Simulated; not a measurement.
# ε₂ of RbScS₂: r²SCAN, LDA and PBE compared

RbScS₂ (space group R3̄m, No. 166), with a = 3.830 Å and c = 22.656 Å. The same cell was run with r²SCAN, LDA and PBE on 8 × 8 × 8 k-points, from independent transitions between the bands. The plot shows ε₂ for a field across the optic axis.

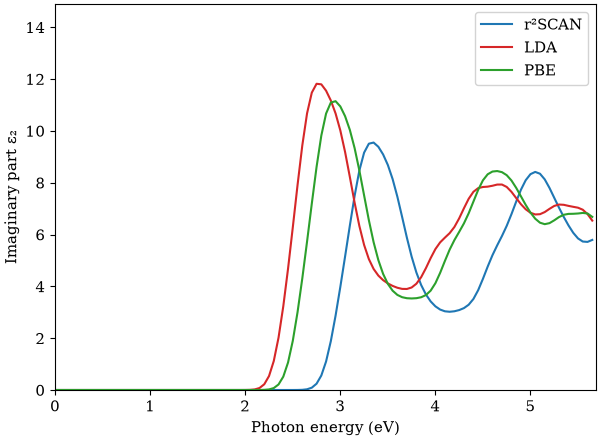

| functional | smallest vertical gap (eV) | ε∞, field across the optic axis | one peak of ε₂ (eV) |
| --- | --- | --- | --- |
| r²SCAN | 2.87 | 5.85 | 3.3 |
| LDA | 2.33 | 7.12 | 2.8 |
| PBE | 2.48 | 6.67 | 2.9 |

r²SCAN opens the widest vertical gap, 2.87 eV, 0.54 eV more than LDA, and has the lowest ε∞. Small bumps can be left over from the k-mesh. Excitons are missing, so measured absorption is stronger near its onset. Local fields are left out. With r²SCAN the smallest gap of all, 2.14 eV on the mesh, is indirect; the weak absorption that sets in there needs phonons and is missing here. All of these functionals as a rule give too small a gap.

Values given without a source come from calculations.

What the underlying runs cost (SCF and optical response, RbScS2, 4 atoms, k-mesh 7×7×7, dense mesh 8×8×8), all on 4 threads of Arm Neoverse V1, shared host:

| level | cutoff | wall time |
| --- | --- | --- |
| PBE | 420 eV | 65 s |
| LDA | 420 eV | 70 s |
| r2SCAN | 500 eV | 96 s |
